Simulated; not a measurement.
# HfO2 (P2_1/c): V_O (site 1), q = +2

One charge state (+2) of a vacancy in HfO2 (P2_1/c), run in a cell of 48 host atoms with 1 O taken out.

Method: plane-wave PAW DFT, r2SCAN; relaxation and single points of a defect supercell at fixed charge in a uniform background.

**1. The structure**

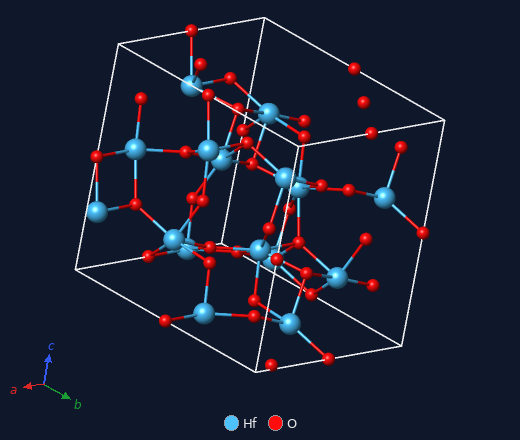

The starting structure, seen slightly off an axis (hafnium blue, oxygen red). Bonds to atoms that aren't drawn are left out. Some periodic images of atoms are drawn too.

The cell holds 47 atoms: 16 Hf and 31 O. Its edges and angles: a = 9.485 Å, b = 8.494 Å, c = 9.485 Å, α = 110.9°, β = 113.8°, γ = 108.0°. It derives from HfO2 (space group P2_1/c). Nearest the centre at fractional (0.618, 0.463, 0.603): Hf15 at 2.14 Å, Hf10 at 2.16 Å, Hf3 at 2.24 Å, Hf8 at 2.25 Å, O43 at 2.53 Å, O24 at 2.57 Å, O17 at 2.65 Å, O20 at 2.65 Å. The cell carries charge +2.

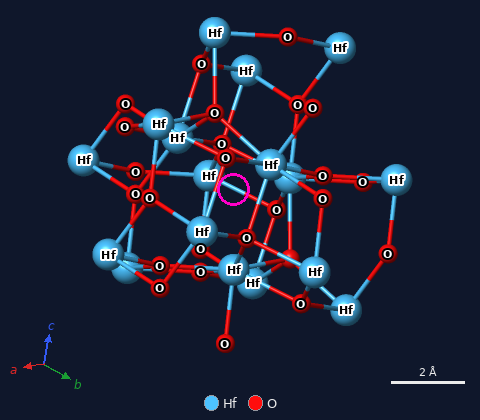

The atoms within 5 Å of the centre. A ring marks the centre wherever it is empty.

The host's dielectric constants go in as inputs: principal values (4.69, 5.07, 5.10) for the electrons alone, principal values (14.94, 18.84, 20.97) with the ions, from a response run on this crystal (DFPT, PBEsol) at that run's own cell.

The cell's shortest repeat is 8.5 Å.

**2. Geometry, r2SCAN**

Each atom starts 0.05 Å or so off its site in a random direction. Forces are taken at one point at (¼, ¼, ¼). The cell holds 2 electrons fewer than the neutral one, with a uniform background that keeps it neutral on the whole.

qp2.relax/input.yaml reads:

```yaml
crystal:
  lattice:
    - [-5.98994583, 5.18131446, 5.21944673]
    - [4.23950636, -5.18131446, 5.22822711]
    - [5.98994583, 5.18131446, -5.21944673]
  atoms:
    - { symbol: Hf, position: [0.08321707, 0.4922194, 0.86717502] }
    - { symbol: Hf, position: [0.08321707, 0.9922194, 0.36717502] }
    - { symbol: Hf, position: [0.58321707, 0.4922194, 0.36717502] }
    - { symbol: Hf, position: [0.58321707, 0.9922194, 0.86717502] }
    - { symbol: Hf, position: [0.37495562, 0.2577806, 0.84099766] }
    - { symbol: Hf, position: [0.37495562, 0.7577806, 0.34099766] }
    - { symbol: Hf, position: [0.87495562, 0.2577806, 0.34099766] }
    - { symbol: Hf, position: [0.87495562, 0.7577806, 0.84099766] }
    - { symbol: Hf, position: [0.41678293, 0.0077806, 0.13282498] }
    - { symbol: Hf, position: [0.41678293, 0.5077806, 0.63282498] }
    - { symbol: Hf, position: [0.91678293, 0.0077806, 0.63282498] }
    - { symbol: Hf, position: [0.91678293, 0.5077806, 0.13282498] }
    - { symbol: Hf, position: [0.12504438, 0.2422194, 0.15900234] }
    - { symbol: Hf, position: [0.12504438, 0.7422194, 0.65900234] }
    - { symbol: Hf, position: [0.62504438, 0.2422194, 0.65900234] }
    - { symbol: Hf, position: [0.62504438, 0.7422194, 0.15900234] }
    - { symbol: O, position: [0.36039679, 0.2132095, 0.5951843] }
    - { symbol: O, position: [0.36039679, 0.7132095, 0.0951843] }
    - { symbol: O, position: [0.86039679, 0.2132095, 0.0951843] }
    - { symbol: O, position: [0.86039679, 0.7132095, 0.5951843] }
    - { symbol: O, position: [0.3819748, 0.0367905, 0.89718728] }
    - { symbol: O, position: [0.3819748, 0.5367905, 0.39718728] }
    - { symbol: O, position: [0.8819748, 0.0367905, 0.39718728] }
    - { symbol: O, position: [0.8819748, 0.5367905, 0.89718728] }
    - { symbol: O, position: [0.13960321, 0.2867905, 0.4048157] }
    - { symbol: O, position: [0.13960321, 0.7867905, 0.9048157] }
    - { symbol: O, position: [0.63960321, 0.2867905, 0.9048157] }
    - { symbol: O, position: [0.63960321, 0.7867905, 0.4048157] }
    - { symbol: O, position: [0.1180252, 0.4632095, 0.10281272] }
    - { symbol: O, position: [0.1180252, 0.9632095, 0.60281272] }
    - { symbol: O, position: [0.6180252, 0.4632095, 0.60281272] }
    - { symbol: O, position: [0.6180252, 0.9632095, 0.10281272] }
    - { symbol: O, position: [0.33886933, 0.20710291, 0.20170908] }
    - { symbol: O, position: [0.33886933, 0.70710291, 0.70170908] }
    - { symbol: O, position: [0.83886933, 0.20710291, 0.70170908] }
    - { symbol: O, position: [0.83886933, 0.70710291, 0.20170908] }
    - { symbol: O, position: [0.49460617, 0.04289709, 0.38176642] }
    - { symbol: O, position: [0.49460617, 0.54289709, 0.88176642] }
    - { symbol: O, position: [0.99460617, 0.04289709, 0.88176642] }
    - { symbol: O, position: [0.99460617, 0.54289709, 0.38176642] }
    - { symbol: O, position: [0.16113067, 0.29289709, 0.79829092] }
    - { symbol: O, position: [0.16113067, 0.79289709, 0.29829092] }
    - { symbol: O, position: [0.66113067, 0.29289709, 0.29829092] }
    - { symbol: O, position: [0.66113067, 0.79289709, 0.79829092] }
    - { symbol: O, position: [0.00539383, 0.45710291, 0.61823358] }
    - { symbol: O, position: [0.00539383, 0.95710291, 0.11823358] }
    - { symbol: O, position: [0.50539383, 0.45710291, 0.11823358] }
    - { symbol: O, position: [0.50539383, 0.95710291, 0.61823358] }
  supercell: [1, 1, 1]
  defects: [{ vacancy: 30 }]
total_charge: 2
basis:
  ecutwfc: 500
  xc_grid: 2
hamiltonian:
  xc: r2scan
  pseudopotentials: { kind: paw, paw: { folder: soft_1 } }
kpoints:
  mp_grid: { grid: [1, 1, 1], shift: [0.25, 0.25, 0.25] }
scf:
  occupations: { method: fixed }
  max_iter: 80
output:
  forces: true
  charged_corrections:
    epsilon: [[5.04, 0.0, 0.14], [0.0, 5.07, 0.0], [0.14, 0.0, 4.75]]
    static_epsilon: [[20.65, 0.0, 1.35], [0.0, 18.84, 0.0], [1.35, 0.0, 15.26]]
relax:
  f_tol: 0.02
  max_steps: 80
  random_displacement: { amplitude: 0.05, seed: 6016 }
checkpoint:
  write: "../qp2.relax.run"
  compress: false
  write_wavefunctions: true
  write_every: 100000
```

Command:

```
$ dft run input.yaml --threads 4 --pin off --max-ram 15073MiB --backend cpu --events-out ev --progress --plain --runs-dir out
```

Numbers of over 12 decimals in the logs are rounded to 6 here.

Log:

```text
[... repeated set-up lines and file paths are left out, and long positions are rounded to six places ...]
Engine: dft, aarch64-unknown-linux-gnu
Pseudopotentials: kind: paw
Pseudopotential: Hf, paw, valence charge 26, recommended cutoff 500 eV (meta_gga), soft_1/Hf.paw
Pseudopotential: O, paw, valence charge 6, recommended cutoff 500 eV (meta_gga), soft_1/O.paw
Functional definition: r2SCAN
  parameter k0 = 0.174
  parameter k1 = 0.065
  parameter a1 = 4.9479
  exchange = r2scan_x(k0 = k0, k1 = k1, a1 = a1)
  correlation = r2scan_c
Crystal: 47 atoms, lattice volume = 553.827 Å³
Basis set: ecut = 500 eV, 14069 PW (Γ), exchange–correlation on 144×128×144 points (8 copies of the dense FFT grid, shifted against one another)
Bands: 360, of which v1, the nominal top of the filled ones, is band 300 counted from 1 (299 counted from 0)
Symmetry: 1 space group operations
k-points: 1
Non-local potential: Hf, projectors of the file, l = 0: 3, l = 1: 2, l = 2: 2, l = 3: 3
Non-local potential: O, projectors of the file, l = 0: 2, l = 1: 2, l = 2: 1
PAW form: soft (Blöchl's): semilocal exchange-correlation on the pseudo side does not see the compensation charge
PAW frozen core: Hf, regenerated for the run's functional (the file was generated under x = pbe(κ = 0.804, μ = 0.219515), c = pbe(β = 0.066725))
PAW frozen core: O, regenerated for the run's functional (the file was generated under x = pbe(κ = 0.804, μ = 0.219515), c = pbe(β = 0.066725))
PAW one-centre angular grid: Hf, 974 points (default); XC on 224 Gauss nodes
PAW one-centre angular grid: O, 302 points (default); XC on 160 Gauss nodes
Initial density: superposition of atomic densities (chi_scale 0.1, normalization cell, long waves kept (reshape's long-wave potential 0.23 eV rms))
Initial wavefunctions: pseudopotential atomic-orbital guess
Functional: x = r2scan, c = r2scan; τ floored in thin density (d = 2e-4 eV/Å³)
SCF iter   1: F=—  HF=-269501.741694 eV  |F-HF|=—  |Δ(HF+E_count)|=         —  Δρ=1.03e-1  dr2=4.95e1  dr2_τ=2.52e0  ethr=3.10e-3  ⟨swp⟩=5.0  Hψ=984  notcnv=0  defer=56
preconditioner: auto → Resta (q_TF=auto, 2.765 Å⁻¹)  ε∞=4.4  [insulator: Δε(μ)=1.393 eV  Ē_g=20.259 eV  n_scr=202 (ndim 8)  ℏωp=37.6 eV  f_vac=0.009  ε∞_Penn≈4.4]
SCF iter   2: F=—  HF=-269491.726219 eV  |F-HF|=—  |Δ(HF+E_count)|=    1.00e1  Δρ=4.86e-2  dr2=1.26e1  dr2_τ=8.45e-1  ethr=3.10e-3  ⟨swp⟩=3.0  Hψ=706  notcnv=0  defer=58
SCF iter   3: F=—  HF=-269489.833773 eV  |F-HF|=—  |Δ(HF+E_count)|=    1.89e0  Δρ=2.57e-2  dr2=3.41e0  dr2_τ=3.13e-1  ethr=2.10e-3  ⟨swp⟩=3.0  Hψ=543  notcnv=0  defer=58
SCF iter   4: F=—  HF=-269489.162545 eV  |F-HF|=—  |Δ(HF+E_count)|=   6.71e-1  Δρ=8.72e-3  dr2=3.03e-1  dr2_τ=2.08e-2  ethr=5.69e-4  ⟨swp⟩=3.0  Hψ=610  notcnv=0  defer=58
SCF iter   5: F=—  HF=-269489.306928 eV  |F-HF|=—  |Δ(HF+E_count)|=   1.44e-1  Δρ=3.95e-3  dr2=8.36e-2  dr2_τ=1.17e-2  ethr=5.05e-5  ⟨swp⟩=2.0  Hψ=542  notcnv=0  defer=58
SCF iter   6: F=—  HF=-269489.281623 eV  |F-HF|=—  |Δ(HF+E_count)|=   2.53e-2  Δρ=7.58e-4  dr2=3.60e-3  dr2_τ=4.02e-4  ethr=1.39e-5  ⟨swp⟩=3.0  Hψ=607  notcnv=0  defer=58
SCF iter   7: F=—  HF=-269489.287469 eV  |F-HF|=—  |Δ(HF+E_count)|=   5.85e-3  Δρ=5.44e-4  dr2=1.47e-3  dr2_τ=1.56e-4  ethr=6.00e-7  ⟨swp⟩=2.0  Hψ=662  notcnv=0  defer=58
SCF iter   8: F=—  HF=-269489.287283 eV  |F-HF|=—  |Δ(HF+E_count)|=   1.86e-4  Δρ=2.57e-4  dr2=3.63e-4  dr2_τ=3.11e-5  ethr=2.44e-7  ⟨swp⟩=2.0  Hψ=606  notcnv=0  defer=58
SCF iter   9: F=—  HF=-269489.287181 eV  |F-HF|=—  |Δ(HF+E_count)|=   1.03e-4  Δρ=8.33e-5  dr2=3.11e-5  dr2_τ=3.11e-6  ethr=6.05e-8  ⟨swp⟩=2.0  Hψ=605  notcnv=0  defer=58
SCF iter  10: F=—  HF=-269489.287200 eV  |F-HF|=—  |Δ(HF+E_count)|=   1.94e-5  Δρ=5.04e-5  dr2=1.18e-5  dr2_τ=1.45e-6  ethr=1.67e-9  ⟨swp⟩=5.0  Hψ=1271  notcnv=0
SCF iter  11: F=-269489.287199 eV  HF=-269489.287199 eV  |F-HF|=5.23e-8  |Δ(HF+E_count)|=   9.09e-7  Δρ=1.19e-5  dr2=6.78e-7  dr2_τ=6.31e-8  ethr=1.67e-9  ⟨swp⟩=4.0  Hψ=1246  notcnv=0
SCF 1 converged in 11 iterations: F = -269489.287199 eV  dr2 = 6.78e-7
  greatest PAW one-centre occupation: 0.999 electrons in one spin orbital (limit 2), on the Hf atom at site 1 (counted from 0), in its partial waves of l = 3
relax step   1: F+E_penalty+E_count = -269489.28719938 eV  Δ(F+E_penalty+E_count) = +0.000e0 eV  max|allowed force component| = 3.109e0 eV/Å  Δτ_max = 0.0000 Å  (11 SCF iters, dr2 threshold 1.00e-5 eV, accepted)
[... the SCF cycles and remarks between the steps are left out from here to the last step ...]
relax step   2: F+E_penalty+E_count = -269492.19885975 eV  Δ(F+E_penalty+E_count) = -2.912e0 eV  max|allowed force component| = 1.034e0 eV/Å  Δτ_max = 0.1901 Å  (8 SCF iters, dr2 threshold 1.00e-4 eV, accepted)
relax step   3: F+E_penalty+E_count = -269492.66124235 eV  Δ(F+E_penalty+E_count) = -4.624e-1 eV  max|allowed force component| = 1.940e-1 eV/Å  Δτ_max = 0.2000 Å  (7 SCF iters, dr2 threshold 6.68e-5 eV, accepted)
relax step   4: F+E_penalty+E_count = -269492.68225027 eV  Δ(F+E_penalty+E_count) = -2.101e-2 eV  max|allowed force component| = 5.564e-2 eV/Å  Δτ_max = 0.0410 Å  (7 SCF iters, dr2 threshold 2.35e-6 eV, accepted)
SCF iter   1: F=—  HF=-269492.678062 eV  |F-HF|=—  |Δ(HF+E_count)|=         —  Δρ=1.06e-3  dr2=4.00e-3  dr2_τ=3.82e-2  ethr=6.62e-6  ⟨swp⟩=5.0  Hψ=780  notcnv=0  defer=58
SCF iter   2: F=—  HF=-269492.682817 eV  |F-HF|=—  |Δ(HF+E_count)|=   4.75e-3  Δρ=5.07e-4  dr2=8.10e-4  dr2_τ=7.79e-5  ethr=6.67e-7  ⟨swp⟩=2.0  Hψ=702  notcnv=0  defer=58
SCF iter   3: F=—  HF=-269492.682724 eV  |F-HF|=—  |Δ(HF+E_count)|=   9.23e-5  Δρ=1.64e-4  dr2=7.70e-5  dr2_τ=9.46e-6  ethr=1.35e-7  ⟨swp⟩=2.0  Hψ=593  notcnv=0  defer=58
SCF iter   4: F=—  HF=-269492.683856 eV  |F-HF|=—  |Δ(HF+E_count)|=   1.13e-3  Δρ=6.98e-5  dr2=1.88e-5  dr2_τ=2.34e-6  ethr=1.28e-8  ⟨swp⟩=2.0  Hψ=606  notcnv=0  defer=54
SCF iter   5: F=—  HF=-269492.683854 eV  |F-HF|=—  |Δ(HF+E_count)|=   1.74e-6  Δρ=1.84e-5  dr2=1.62e-6  dr2_τ=2.50e-7  ethr=3.14e-9  ⟨swp⟩=2.0  Hψ=600  notcnv=0  defer=54
SCF iter   6: F=—  HF=-269492.683853 eV  |F-HF|=—  |Δ(HF+E_count)|=   1.10e-6  Δρ=1.16e-5  dr2=5.51e-7  dr2_τ=4.09e-8  ethr=2.71e-10  ⟨swp⟩=3.0  Hψ=612  notcnv=0  defer=54
SCF iter   7: F=—  HF=-269492.683853 eV  |F-HF|=—  |Δ(HF+E_count)|=   1.33e-7  Δρ=5.31e-6  dr2=1.15e-7  dr2_τ=1.63e-8  ethr=9.19e-11  ⟨swp⟩=2.0  Hψ=591  notcnv=0  defer=54
SCF iter   8: F=-269492.683853 eV  HF=-269492.683853 eV  |F-HF|=2.50e-9  |Δ(HF+E_count)|=   3.20e-8  Δρ=1.56e-6  dr2=9.86e-9  dr2_τ=8.38e-10  ethr=1.67e-11  ⟨swp⟩=4.0  Hψ=1257  notcnv=0
SCF 5 converged in 8 iterations: F = -269492.683853 eV  dr2 = 9.86e-9
relax step   5: F+E_penalty+E_count = -269492.68385317 eV  Δ(F+E_penalty+E_count) = -1.603e-3 eV  max|allowed force component| = 1.433e-2 eV/Å  Δτ_max = 0.0120 Å  (8 SCF iters, accepted)
NSCF: frozen V_eff on 1 k-points
the band table was solved once a step of the walk had ended and its energy, with any forces and stress, was formed, with the checks that follow a solve (1367 applications of the Hamiltonian). They found nothing against the state; [...]
iter 1 solved again at ethr=1.65e-12 eV; its pass at ethr=3.10e-3 eV (dr2=9.93e-9 eV) is discarded
SCF iter   1: F=—  HF=-269492.683853 eV  |F-HF|=—  |Δ(HF+E_count)|=         —  Δρ=1.56e-6  dr2=9.86e-9  dr2_τ=8.38e-10  ethr=1.65e-12  ⟨swp⟩=2.0  Hψ=1299  notcnv=0
SCF iter   2: F=-269492.683853 eV  HF=-269492.683853 eV  |F-HF|=6.98e-10  |Δ(HF+E_count)|=   3.03e-9  Δρ=9.51e-7  dr2=4.26e-9  dr2_τ=2.04e-10  ethr=1.64e-12  ⟨swp⟩=3.0  Hψ=912  notcnv=0
SCF 6 converged in 2 iterations: F = -269492.683853 eV  dr2 = 4.26e-9
NSCF: frozen V_eff on 1 k-points
the band table was solved once a step of the walk had ended and its energy, with any forces and stress, was formed, with the checks that follow a solve (989 applications of the Hamiltonian). They found nothing against the state; [...]
SCF converged after 2 iterations
Free energy (F): -269492.683853 eV
Harris-Foulkes:  -269492.683853 eV  (|F-HF|=6.98e-10)
Internal energy: -269492.683853 eV  (E = F + TS)
E sigma→0 (E₀):  -269492.683853 eV
Fermi energy:    12.156269 eV
--- Per-component energies (eV) ---
  E_band       = -1247.235672
  E_kinetic    = 11723.327880
  E_local      = -119281.581962  (includes V_loc(G=0)·N_el)
  E_nonlocal   = 2576.675089
  E_hartree    = 56713.337705
  E_xc         = -6223.502212
  E_vxc        = -7641.258458  (∫ρ·V_xc dr)
  E_paw        = -128677.582337  (= ΣΔE_a)
  E_vpaw       = -2473.680437  (= ΣTr[D̂ρ^β])
  E_aug_tail   = 0.009847  (compensation charges beyond the density's cutoff)
  E_vtau       = 422.597509  (kinetic-family band-sum trace: ∫τ·v_τ [+ j·A + Jᵃ·Aᵃ] dr)
  E_ewald      = -86327.522554
  E_core_change = 4.154691  (= ΣΔE_core)
  E_smearing   = -0.000000  (= −TS)
  E_closure    = -0.000000  (closes the sum)
  E_deformation_potential = 44.022885  (in the stress; not in F)
  Σ components = -269492.683853   (vs F -269492.683853, Δ=0.00e0)
--- Forces (eV/Å), atoms counted from 1 ---
  atom   1  Hf    -0.00167086    -0.00162010    -0.00158677
  atom   2  Hf     0.00511521     0.00228867     0.00375877
  atom   3  Hf     0.00112111     0.00403007    -0.00450987
  [... 4 atoms left out ...]
  atom   8  Hf     0.01119672     0.00638256     0.01428673
  [... 1 atom left out ...]
  atom  10  Hf     0.00165160    -0.00082710    -0.00225059
  [... 4 atoms left out ...]
  atom  15  Hf    -0.01178115    -0.00173721    -0.00661918
  [... 1 atom left out ...]
  atom  17  O     -0.00094763    -0.00408735    -0.00377899
  [... 2 atoms left out ...]
  atom  20  O      0.00064534    -0.00188419     0.00014316
  [... 1 atom left out ...]
  atom  22  O      0.00451925    -0.00397198     0.00079154
  [... 1 atom left out ...]
  atom  24  O      0.00025168    -0.00148588    -0.00221140
  [... 11 atoms left out ...]
  atom  36  O      0.00311595     0.00329148    -0.00020256
  [... 6 atoms left out ...]
  atom  43  O     -0.00760031     0.00387371     0.00043875
  [... 4 atoms left out ...]
  max |Σ_I F_I| component: 7.02e-4 eV/Å
--- Charged-cell corrections in eV (Makov–Payne, q = +2.000 e, ε = [[20.650, 0.000, 1.350], [0.000, 18.840, 0.000], [1.350, 0.000, 15.260]]) ---
  F (periodic)     = -269492.683853  (uncorrected; the corrections below are reported, never added to it)
  E_corr1          = +0.557658  (monopole, q²α_M/2ε̄L, of the cell on which ε is isotropic)
  F Makov-Payne    = -269492.126195  (F + E_corr1; no measured alignment; for a localised charge, not one spread in a band: unchecked)
  no potential alignment in this run, which stands beside a crystal: run the host's input off dft write-host-input, and read the two finished runs by dft place-levels (neither reads a slab, a wire or a sheet, whose cell leaves a vacuum)
--- Band table (eV) ---
  k-point 0: bands = ["-49.7135", "-49.5085", "-49.5031", "-49.4942", [... 352 left out ...] "21.4574", "21.4962", "21.5770", "21.6736"]
--- Relaxed structure (5 steps of the walk, 5 accepted, 0 SCFs on fresh bases) ---
  F+E_penalty+E_count = -269492.68385317 eV   max|allowed force component| = 1.433e-2 eV/Å
  atoms:
    - { symbol: Hf, position: [0.080043, 0.488004, 0.861993] }
    - { symbol: Hf, position: [0.085585, 0.994623, 0.370025] }
    - { symbol: Hf, position: [0.579399, 0.490673, 0.348770] }
    [... 4 atoms left out ...]
    - { symbol: Hf, position: [0.894591, 0.780789, 0.860032] }
    [... 1 atom left out ...]
    - { symbol: Hf, position: [0.400352, 0.514138, 0.636646] }
    [... 4 atoms left out ...]
    - { symbol: Hf, position: [0.620965, 0.216396, 0.659010] }
    [... 1 atom left out ...]
    - { symbol: O, position: [0.374246, 0.224903, 0.593697] }
    [... 2 atoms left out ...]
    - { symbol: O, position: [0.850304, 0.703813, 0.596263] }
    [... 1 atom left out ...]
    - { symbol: O, position: [0.386957, 0.534237, 0.400114] }
    [... 1 atom left out ...]
    - { symbol: O, position: [0.846533, 0.519896, 0.852901] }
    [... 11 atoms left out ...]
    - { symbol: O, position: [0.493972, 0.042020, 0.383881] }
    [... 6 atoms left out ...]
    - { symbol: O, position: [0.653482, 0.761751, 0.778433] }
    [... 4 atoms left out ...]
```

It took 1.9 min on 4 threads of Arm Neoverse V2, shared host; peak memory 1.9 GiB; 7.3 min of CPU time.

Step by step:

```tsv
step	energy less that of the first step (eV)	largest force component (eV/Å)
1	0.0000	3.1092
2	-2.9117	1.0339
3	-3.3740	0.1940
4	-3.3951	0.0556
5	-3.3967	0.0143
```

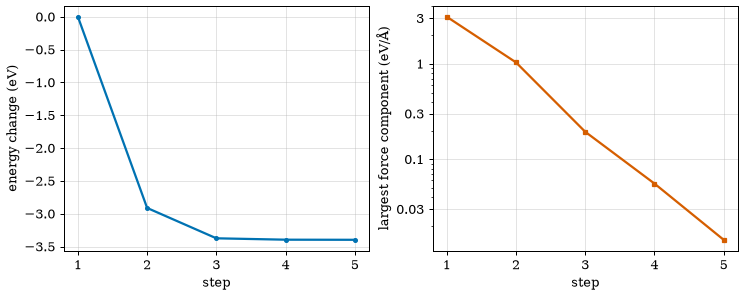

Energy and largest force along the relaxation.

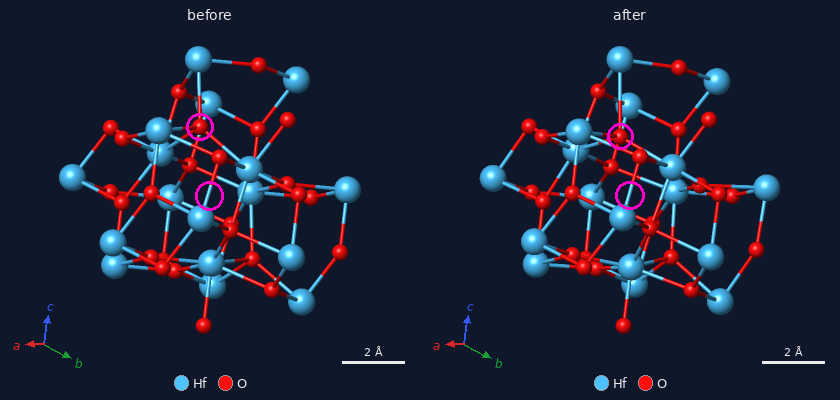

Before and after: the atoms that start within 5 Å of the centre. O24, which moves most, is ringed if it is among them. A ring with no atom in it marks the empty centre.

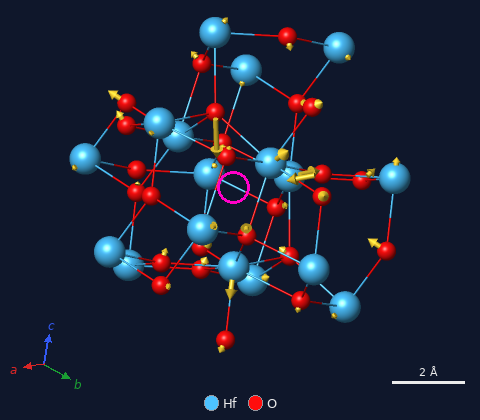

Displacements in the relaxation from the typed sites near the centre, exaggerated, the mean shift taken out; the longest in the cell stands for 0.35 Å. A ring marks the centre wherever it is empty.

The atoms that moved most (Å, from the sites as typed, ahead of the random displacement, the mean shift of all atoms taken out):

```tsv
atom	dx	dy	dz	length
O24	-0.121	-0.322	-0.039	0.346
O43	-0.202	0.023	-0.096	0.225
Hf15	-0.082	0.117	-0.153	0.209
Hf10	0.152	-0.094	-0.070	0.192
Hf8	0.097	0.085	0.126	0.181
Hf3	-0.091	-0.103	0.071	0.155
O17	-0.039	0.007	0.144	0.149
O47	-0.051	0.085	-0.050	0.111
```

The largest force component ends at 0.0143 eV/Å, within the tolerance of 0.02 eV/Å. The energy fell by 3.40 eV, counted from the randomly displaced start.

Neighbours of the ideal centre at the end:

```tsv
atom	distance (Å)
O24	2.225
O43	2.308
Hf15	2.346
Hf10	2.354
Hf3	2.395
Hf8	2.423
O17	2.503
O20	2.539
```

[end of part 1 of 2]

[Logs are printed without paths, hosts, clocks, repeated set-up lines and the standing remarks that a program may print on its own settings, such as how far it seeks lower states.]

[Hosts, paths, dates, database ids (printed as entryN), source tags and the programs' standing remarks are cut or masked in the printed files.]

[A defect's name tells the site on which it was built; relaxed atoms can leave that site.]

[For some hosts the program warned that the k-mesh of the response run may be too coarse for force constants and the static dielectric constant; such warnings are not shown here.]
